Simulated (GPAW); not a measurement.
# InTe: what the settings do to the optical spectrum

How far do the settings move the optical read-outs of InTe?

Method: DFT, PBE, plane-wave PAW (GPAW data sets), scalar-relativistic, RPA, optical limit, in GPAW 26.7.0.

## Step 1: The structure

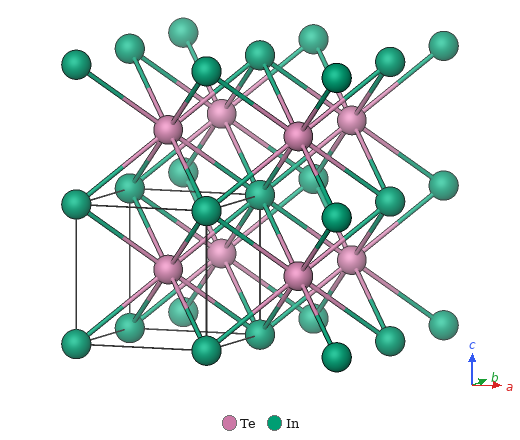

Start, viewed slightly off an axis; tellurium pink, indium teal. 2×2×2 cells are drawn. Some periodic images of atoms are drawn too.

## Step 2: Ground state

First the ground state: is it a metal or has it a gap?

This step: DFT, PBE, plane-wave PAW (GPAW data sets), scalar-relativistic, ground state (GPAW 26.7.0).

The input, gs.py:

```python
from ase import Atoms
from ase.dft.bandgap import bandgap
from gpaw import GPAW, PW, FermiDirac

atoms = Atoms(['Te', 'In'],
              cell=[[3.61000000, 0.00000000, 0.00000000],
                    [0.00000000, 3.61000000, 0.00000000],
                    [0.00000000, 0.00000000, 3.61000000]],
              scaled_positions=[[0.50000000, 0.50000000, 0.50000000],
                                [0.00000000, 0.00000000, 0.00000000]],
              pbc=[True, True, True])
atoms.calc = GPAW(mode=PW(450), xc='PBE', kpts={'size': (6, 6, 6), 'gamma': True},
                  occupations=FermiDirac(0.05), maxiter=150, txt='gs.txt')
print('energy (eV)', atoms.get_potential_energy())
print('Fermi level (eV)', atoms.calc.get_fermi_level())
print('valence electrons', atoms.calc.get_number_of_electrons())
print('gap (eV)', bandgap(atoms.calc, output=None)[0])
print('direct gap (eV)', bandgap(atoms.calc, direct=True, output=None)[0])
atoms.calc.write('gs.gpw')
```

On the command line:

```bash
> OMP_NUM_THREADS=1 python gs.py
```

Numbers of over 12 decimals in the logs are rounded to 6 here.

Log:

```text
__  _  _
 | _ |_)|_||  |
 |__||  | ||/\| - 26.7.0

Versions:
  Python: 3.12.14
  ASE:    3.29.0
  Numpy:  2.5.5
  Scipy:  1.18.1
  Libxc:  7.0.0

Input parameters:
  mode=PW(ecut=450.000000),
  kpts=MonkhorstPack(size=(6, 6, 6), gamma=True),
  maxiter=150,
  occupations=Occupations(name='fermi-dirac', width=0.05, fixmagmom=False),
  xc=XC(name='PBE')

Diagonalizing LCAO Hamiltonian
Converting LCAO to pw mode
[...]
| band index |      eig [eV] | occ [0-2] |
|          0 |        -5.426 |     2.000 |
|        ... |               |           |
|          2 |        -5.244 |     2.000 |
|          3 |        -5.244 |     2.000 |
[...]
|         11 |        12.961 |     0.000 |
|         12 |        17.941 |     0.000 |

No gap
No difference between direct/indirect transitions

--- standard output ---
energy (eV) -5.735732
Fermi level (eV) 9.190239
valence electrons 19.0
gap (eV) 0.0
direct gap (eV) 0.0
[key lines of the parts left out:]
Converged in 8 steps
Free energy:      -5.741008
dipole moment: (-12.174905, -12.174905, -12.174905)  # |e|*Ang
```

The job ended after 4.5 s (1 thread of Arm Neoverse V2, shared host; peak memory 0.13 GiB).

This step gave:

* energy: -5.736 eV
* Fermi energy: 9.190 eV
* electrons: 19

There are states at the Fermi level within the smearing, so the occupations stay smeared and the carriers get a Drude term.

## Step 3: Bands for the response

At the fixed density, many empty bands are solved on the mesh of the response, since the spectrum sums over them.

This step: DFT, PBE, plane-wave PAW (GPAW data sets), scalar-relativistic, bands at fixed density (GPAW 26.7.0).

The input, nscf.py:

```python
from ase.dft.bandgap import bandgap
from gpaw import GPAW, FermiDirac

calc = GPAW('gs.gpw').fixed_density(kpts={'size': (12, 12, 12), 'gamma': True}, nbands=41, convergence={'bands': 35},
                                    occupations=FermiDirac(0.05), txt='nscf.txt')
print('gap (eV)', bandgap(calc, output=None)[0])
print('direct gap (eV)', bandgap(calc, direct=True, output=None)[0])
print('top band over the Fermi level (eV)', min(calc.get_eigenvalues(kpt=k)[34] for k in range(len(calc.get_ibz_k_points()))) - calc.get_fermi_level())
calc.write('full.gpw', mode='all')
```

On the command line:

```bash
> OMP_NUM_THREADS=1 python nscf.py
```

Log:

```text
Diagonalizing LCAO Hamiltonian
Converting LCAO to pw mode
convergence criteria:
- Maximum integral of absolute [eigenst]ate change: 4e-08 eV^2 / valence electron
maximum number of iterations: 150

SCF iterations
|iter     |      energy | eigst |  dens |
|iter:   1||             | +3.49 |       |
|iter:   2||             | +2.04 |       |
|iter:   3||             | +1.04 |       |
[...]
|iter:  13||             | -6.56 |       |
|iter:  14||             | -7.14 |       |
|iter:  15||             | -7.53c|       |
SCF steps: 15
  __  _  _
 | _ |_)|_||  |
 |__||  | ||/\| - 26.7.0

Versions:
  Python: 3.12.14
  ASE:    3.29.0
  Numpy:  2.5.5
  Scipy:  1.18.1
  Libxc:  7.0.0

Input parameters:
  mode=PW(ecut=450.000000),
  convergence={'bands': 35},
  gpts=array([18, 18, 18]),
  kpts=MonkhorstPack(size=(12, 12, 12), gamma=True),
  maxiter=150,
  nbands=41,
  occupations=Occupations(name='fermi-dirac', width=0.05, fixmagmom=False),
  parallel={},
  xc=XC(name='PBE')

--- standard output ---
gap (eV) 0.0
direct gap (eV) 0.0
top band over the Fermi level (eV) 24.661614
```

Wall time 78 s (1 thread); peak memory 0.21 GiB.

## Step 4: Dielectric function, RPA

Local fields let the induced charge screen the field inside the cell, which as a rule lowers ε, most along directions where the density is uneven.

This step: DFT, PBE, plane-wave PAW (GPAW data sets), scalar-relativistic, RPA, optical limit (GPAW 26.7.0).

The input, df.py:

```python
from gpaw.response.df import DielectricFunction

df = DielectricFunction('full.gpw', frequencies={'type': 'nonlinear', 'domega0': 0.03, 'omega2': 8},
                        ecut=50,
                        eta=0.2,
                        nbands=35,
                        rate=0.03,
                        txt='df.txt')
for direction in ['x']:
    df.get_dielectric_function(xc='RPA', direction=direction, filename=f'df_{direction}.csv')
```

On the command line:

```bash
> OMP_NUM_THREADS=1 python df.py
```

Log:

```text
Using integrator: PointIntegrator
NonLinearFrequencyDescriptor(from 0.000 to 47.973 eV, 460 points)
Nonperiodic BCs:  [False False False]
Using integrator: PointIntegrator
NonLinearFrequencyDescriptor(from 0.000 to 47.973 eV, 460 points)
Nonperiodic BCs:  [False False False]
Using integrator: PointIntegrator

Calculating chi0 body with:
    Ground state adapter containing:
    Number of spins: 1
    Number of kpoints: 1728
    Number of irreducible kpoints: 84
    Number of completely occupied states: 7
    Number of partially occupied states: 13

[...]
Integral kind: spectral function wings

Calculating drude chi0 with:
    Number of frequency points:460
    Plasma frequency decay rate: 0.03 eV

    Ground state adapter containing:
    Number of spins: 1
    Number of kpoints: 1728
    Number of irreducible kpoints: 84
    Number of completely occupied states: 7
    Number of partially occupied states: 13

Symmetries of q_c:
    Direct symmetries (Uq -> q): 48
    Indirect symmetries (TUq -> q): 0
In total 48 allowed symmetries.

84 groups of equivalent kpoints. 95.138889% reduction.

Integral kind: intraband
Plasma frequency:
[[10.32+0.j  0.  +0.j  0.  +0.j]
 [ 0.  +0.j 10.32+0.j  0.  +0.j]
 [ 0.  +0.j  0.  +0.j 10.32+0.j]]
```

Wall time 12 s (1 thread); peak memory 0.24 GiB.

The Im ε, E ∥ x has structure finer than the step of the table below, so its rows give means over 1 eV, whole bins alone (the curve runs from 0.305 to 15.0 eV). Peaks (eV: height): 2.1: 25.8, 2.9: 20.0.

Sum at mesh points, not converged in k. Im ε, E ∥ x against photon energy; means over each step:

```
photon energy (eV)  Im ε, E ∥ x
                 1         20.9
                 2         22.6
                 3         17.7
                 4         11.9
                 5         7.20
                 6         4.53
                 7         3.17
                 8         1.94
                 9         1.24
                10         1.09
                11        0.605
                12        0.584
                13        0.583
                14        0.496
```

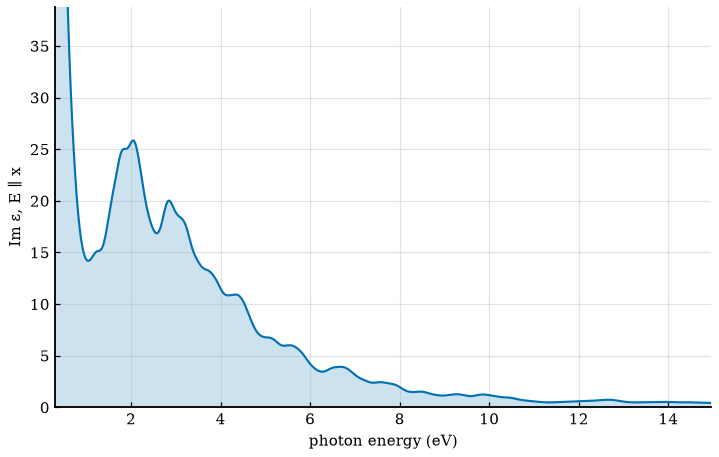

Im ε, E ∥ x, plotted against photon energy.

## Step 5: Broadening, 0.5 eV

Only the lines' width or shape changes, not the transitions.

df.py, as its differences from that of step 4:

```diff
@@ -4,3 +4,3 @@
                         ecut=50,
-                        eta=0.2,
+                        eta=0.5,
                         nbands=35,
```

On the command line:

```bash
> OMP_NUM_THREADS=1 python df.py
```

Log:

```text
Using integrator: PointIntegrator
NonLinearFrequencyDescriptor(from 0.000 to 47.973 eV, 460 points)
Nonperiodic BCs:  [False False False]
Using integrator: PointIntegrator
NonLinearFrequencyDescriptor(from 0.000 to 47.973 eV, 460 points)
Nonperiodic BCs:  [False False False]
Using integrator: PointIntegrator

Calculating chi0 body with:
    Ground state adapter containing:
    Number of spins: 1
    Number of kpoints: 1728
    Number of irreducible kpoints: 84
    Number of completely occupied states: 7
    Number of partially occupied states: 13

[...]
Integral kind: spectral function wings

Calculating drude chi0 with:
    Number of frequency points:460
    Plasma frequency decay rate: 0.03 eV

    Ground state adapter containing:
    Number of spins: 1
    Number of kpoints: 1728
    Number of irreducible kpoints: 84
    Number of completely occupied states: 7
    Number of partially occupied states: 13

Symmetries of q_c:
    Direct symmetries (Uq -> q): 48
    Indirect symmetries (TUq -> q): 0
In total 48 allowed symmetries.

84 groups of equivalent kpoints. 95.138889% reduction.

Integral kind: intraband
Plasma frequency:
[[10.32+0.j  0.  +0.j  0.  +0.j]
 [ 0.  +0.j 10.32+0.j  0.  +0.j]
 [ 0.  +0.j  0.  +0.j 10.32+0.j]]
```

Wall time 12 s (1 thread); peak memory 0.24 GiB.

The Im ε has structure finer than the step of the table below, so its rows give means over 1 eV, whole bins alone (the curve runs from 0.305 to 15.0 eV). Peaks (eV: height): base run 2.1: 25.8, 2.9: 20.0; broadening, 0.5 eV 2.0: 18.9.

The runs together. The Im ε by photon energy; means over each step:

```
photon energy (eV)  base run  broadening, 0.5 eV
                 1      20.9                20.2
                 2      22.6                17.9
                 3      17.7                15.6
                 4      11.9                11.2
                 5      7.20                7.30
                 6      4.53                4.74
                 7      3.17                3.25
                 8      1.94                2.11
                 9      1.24                1.43
                10      1.09                1.15
                11     0.605               0.762
                12     0.584               0.661
                13     0.583               0.617
                14     0.496               0.533
```

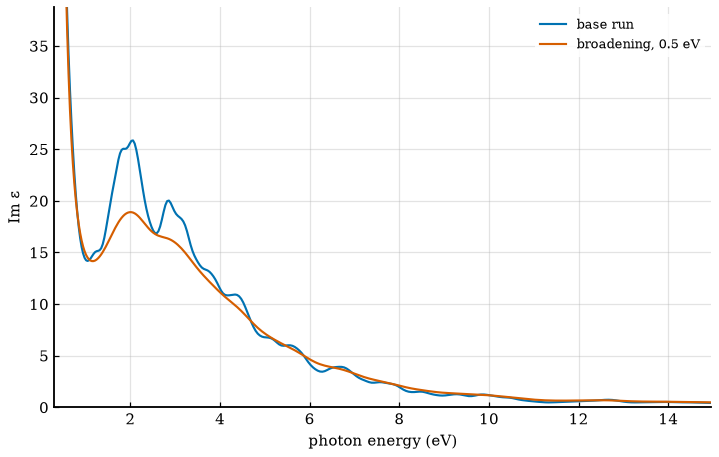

Im ε against photon energy.

## Step 6: Carrier damping, 0.4 eV

The Drude term's damping is changed.

df.py, as its differences from that of step 5:

```diff
@@ -4,5 +4,5 @@
                         ecut=50,
-                        eta=0.5,
+                        eta=0.2,
                         nbands=35,
-                        rate=0.03,
+                        rate=0.4,
                         txt='df.txt')
```

On the command line:

```bash
> OMP_NUM_THREADS=1 python df.py
```

Log:

```text
Using integrator: PointIntegrator
NonLinearFrequencyDescriptor(from 0.000 to 47.973 eV, 460 points)
Nonperiodic BCs:  [False False False]
Using integrator: PointIntegrator
NonLinearFrequencyDescriptor(from 0.000 to 47.973 eV, 460 points)
Nonperiodic BCs:  [False False False]
Using integrator: PointIntegrator

Calculating chi0 body with:
    Ground state adapter containing:
    Number of spins: 1
    Number of kpoints: 1728
    Number of irreducible kpoints: 84
    Number of completely occupied states: 7
    Number of partially occupied states: 13

[...]
Integral kind: spectral function wings

Calculating drude chi0 with:
    Number of frequency points:460
    Plasma frequency decay rate: 0.4 eV

    Ground state adapter containing:
    Number of spins: 1
    Number of kpoints: 1728
    Number of irreducible kpoints: 84
    Number of completely occupied states: 7
    Number of partially occupied states: 13

Symmetries of q_c:
    Direct symmetries (Uq -> q): 48
    Indirect symmetries (TUq -> q): 0
In total 48 allowed symmetries.

84 groups of equivalent kpoints. 95.138889% reduction.

Integral kind: intraband
Plasma frequency:
[[10.32+0.j  0.  +0.j  0.  +0.j]
 [ 0.  +0.j 10.32+0.j  0.  +0.j]
 [ 0.  +0.j  0.  +0.j 10.32+0.j]]
```

The job ended after 12 s (1 thread; peak memory 0.24 GiB).

The runs together. The Im ε by photon energy; read off at these points:

```
photon energy (eV)  base run  carrier damping, 0.4 eV
               1.0      14.3                        -
               2.0      25.7                     34.7
               2.9      19.8                     22.9
               3.0      18.9                     21.7
               4.0      11.5                     12.7
               5.0      6.78                     7.40
               6.0      4.20                     4.56
               7.0      3.15                     3.38
               8.0      1.95                     2.10
               9.0      1.14                     1.25
              10.0      1.17                     1.25
              11.0     0.569                    0.628
              12.0     0.581                    0.626
              13.0     0.549                    0.585
              14.0     0.513                    0.542
```

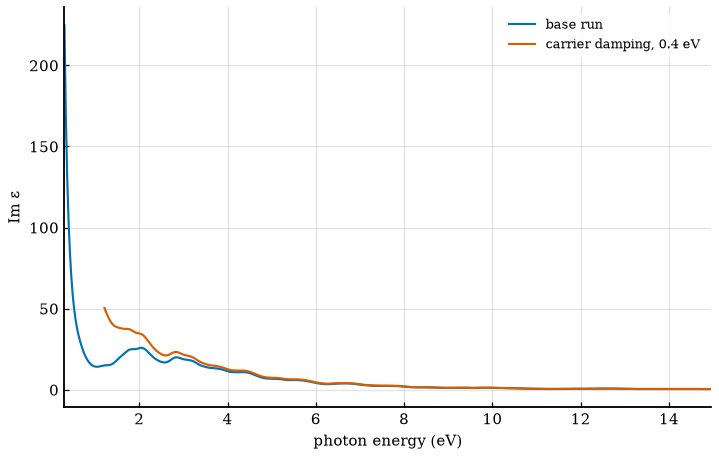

Im ε against photon energy.

The most distinct maxima of the Im ε (base run) lie at 2.06 and 2.86 eV, the highest at 2.06 eV. 

## Step 7: Coarser mesh, 8×8×8

A change of the response mesh tests the sum over the zone.

This step: DFT, PBE, plane-wave PAW (GPAW data sets), scalar-relativistic, bands at fixed density (GPAW 26.7.0).

nscf.py, as its differences from that of step 3:

```diff
@@ -3,3 +3,3 @@
 
-calc = GPAW('gs.gpw').fixed_density(kpts={'size': (12, 12, 12), 'gamma': True}, nbands=41, convergence={'bands': 35},
+calc = GPAW('gs.gpw').fixed_density(kpts={'size': (8, 8, 8), 'gamma': True}, nbands=41, convergence={'bands': 35},
                                     occupations=FermiDirac(0.05), txt='nscf.txt')
```

On the command line:

```bash
> OMP_NUM_THREADS=1 python nscf.py
```

Log:

```text
Diagonalizing LCAO Hamiltonian
Converting LCAO to pw mode
convergence criteria:
- Maximum integral of absolute [eigenst]ate change: 4e-08 eV^2 / valence electron
maximum number of iterations: 150

SCF iterations
|iter     |      energy | eigst |  dens |
|iter:   1||             | +3.49 |       |
|iter:   2||             | +2.04 |       |
|iter:   3||             | +1.07 |       |
[...]
|iter:  13||             | -6.52 |       |
|iter:  14||             | -7.06 |       |
|iter:  15||             | -7.50c|       |
SCF steps: 15
  __  _  _
 | _ |_)|_||  |
 |__||  | ||/\| - 26.7.0

Versions:
  Python: 3.12.14
  ASE:    3.29.0
  Numpy:  2.5.5
  Scipy:  1.18.1
  Libxc:  7.0.0

Input parameters:
  mode=PW(ecut=450.000000),
  convergence={'bands': 35},
  gpts=array([18, 18, 18]),
  kpts=MonkhorstPack(size=(8, 8, 8), gamma=True),
  maxiter=150,
  nbands=41,
  occupations=Occupations(name='fermi-dirac', width=0.05, fixmagmom=False),
  parallel={},
  xc=XC(name='PBE')

--- standard output ---
gap (eV) 0.0
direct gap (eV) 0.0
top band over the Fermi level (eV) 24.661614
```

The job ended after 33 s (1 thread; peak memory 0.17 GiB).

## Step 8: Dielectric function on the coarser mesh, 8×8×8

This step: DFT, PBE, plane-wave PAW (GPAW data sets), scalar-relativistic, RPA, optical limit (GPAW 26.7.0).

df.py, as its differences from that of step 6:

```diff
@@ -6,3 +6,3 @@
                         nbands=35,
-                        rate=0.4,
+                        rate=0.03,
                         txt='df.txt')
```

On the command line:

```bash
> OMP_NUM_THREADS=1 python df.py
```

Log:

```text
Using integrator: PointIntegrator
NonLinearFrequencyDescriptor(from 0.000 to 48.339 eV, 461 points)
Nonperiodic BCs:  [False False False]
Using integrator: PointIntegrator
NonLinearFrequencyDescriptor(from 0.000 to 48.339 eV, 461 points)
Nonperiodic BCs:  [False False False]
Using integrator: PointIntegrator

Calculating chi0 body with:
    Ground state adapter containing:
    Number of spins: 1
    Number of kpoints: 512
    Number of irreducible kpoints: 35
    Number of completely occupied states: 7
    Number of partially occupied states: 13

[...]
Integral kind: spectral function wings

Calculating drude chi0 with:
    Number of frequency points:461
    Plasma frequency decay rate: 0.03 eV

    Ground state adapter containing:
    Number of spins: 1
    Number of kpoints: 512
    Number of irreducible kpoints: 35
    Number of completely occupied states: 7
    Number of partially occupied states: 13

Symmetries of q_c:
    Direct symmetries (Uq -> q): 48
    Indirect symmetries (TUq -> q): 0
In total 48 allowed symmetries.

35 groups of equivalent kpoints. 93.1640625% reduction.

Integral kind: intraband
Plasma frequency:
[[4.74-0.j 0.  -0.j 0.  +0.j]
 [0.  +0.j 4.74-0.j 0.  +0.j]
 [0.  +0.j 0.  +0.j 4.74-0.j]]
```

Elapsed: 6.1 s, on 1 thread; peak memory 0.23 GiB.

The sum runs over mesh points 0.22 Å⁻¹ apart with no interpolation, so peaks are partly noise of the mesh, and the Drude plasma energy, a sum over the Fermi surface, isn't converged.

The Im ε has structure finer than the step of the table below, so its rows give means over 1 eV, whole bins alone (the curve runs from 0.305 to 15.0 eV). Peaks (eV: height): base run 2.1: 25.8, 2.9: 20.0; dielectric function on the coarser mesh, 8×8×8 2.1: 39.8, 3.3: 22.0.

The runs together. Im ε against photon energy; means over each step:

```
photon energy (eV)  base run  dielectric function on the coarser mesh, 8×8×8
                 1      20.9                                            18.8
                 2      22.6                                            28.6
                 3      17.7                                            17.6
                 4      11.9                                            10.8
                 5      7.20                                            7.13
                 6      4.53                                            4.88
                 7      3.17                                            2.25
                 8      1.94                                            2.34
                 9      1.24                                            1.54
                10      1.09                                           0.788
                11     0.605                                           0.582
                12     0.584                                           0.625
                13     0.583                                           0.561
                14     0.496                                           0.572
```

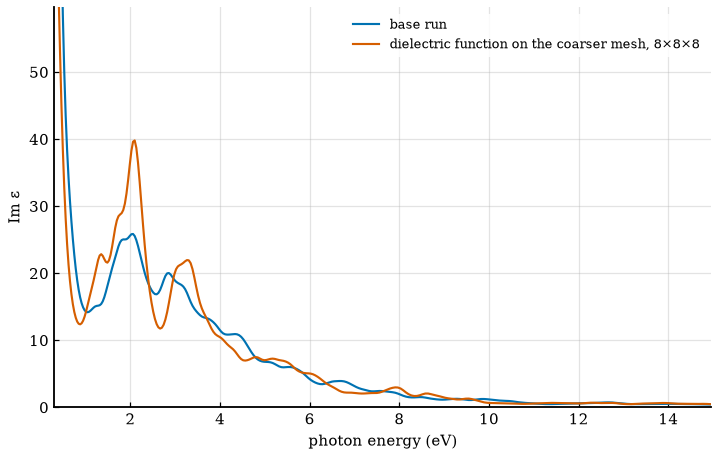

Im ε, plotted against photon energy.

## Step 9: What came out

In words: The carriers' damping of 0.03 eV is typed, not computed; it shapes the response at the lowest energies. Spin-orbit coupling is left out although heavy atoms are present. GPAW's carrier term has the form −ωp²/(ω + i·rate)², which damps like twice the rate and fails at low energy, so the curves leave the lowest energies out. In the base run the sum runs over mesh points 0.15 Å⁻¹ apart with no interpolation, so peaks are partly noise of the mesh, and the Drude plasma energy, a sum over the Fermi surface, isn't converged.

[Machine, clock and banner lines and Python warnings are left out of the logs.]

[Logs are printed without paths, hosts, clocks, repeated set-up lines and the standing remarks that a program may print on its own settings, such as how far it seeks lower states.]

[Hosts, paths, dates, database ids (printed as entryN), source tags and the programs' standing remarks are cut or masked in the printed files.]
